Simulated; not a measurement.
# The crystal structure of TaS₂

TaS₂ in the trigonal space group R3m, with a = 3.359 Å and c = 39.894 Å. The picture shows the structure after relaxing cell and atoms with PBE.

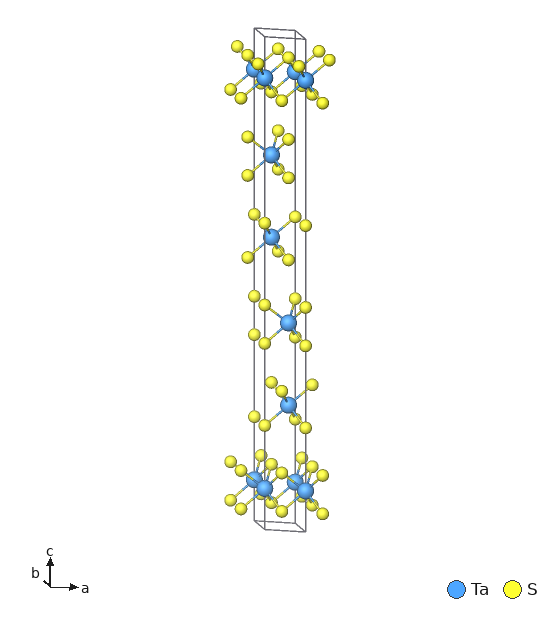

The frame is the conventional cell. Atoms beyond the cell are drawn where they complete the neighbours of those inside.

Of the 6 Ta atoms in the cell, 3 have six S neighbours, 2.48 Å away, at the corners of an octahedron. The other 3 have six S neighbours, 2.49 Å away, at the corners of a trigonal prism. Each S is bound to three Ta. The bonds drawn link the atoms into layers; none run from one layer to the next.

The conventional cell holds 6 formula units in 389.8 Å³, which makes a density of 6.26 g/cm³. This is not the usual form of TaS₂, which has the space group P6₃/mmc.

Measured cost: 3.5 min on 3 threads of Intel Xeon at 2.30GHz, shared host (cell relaxation, PBE, TaS2, 6 atoms, k-mesh 12×12×12, cutoff 420 eV).
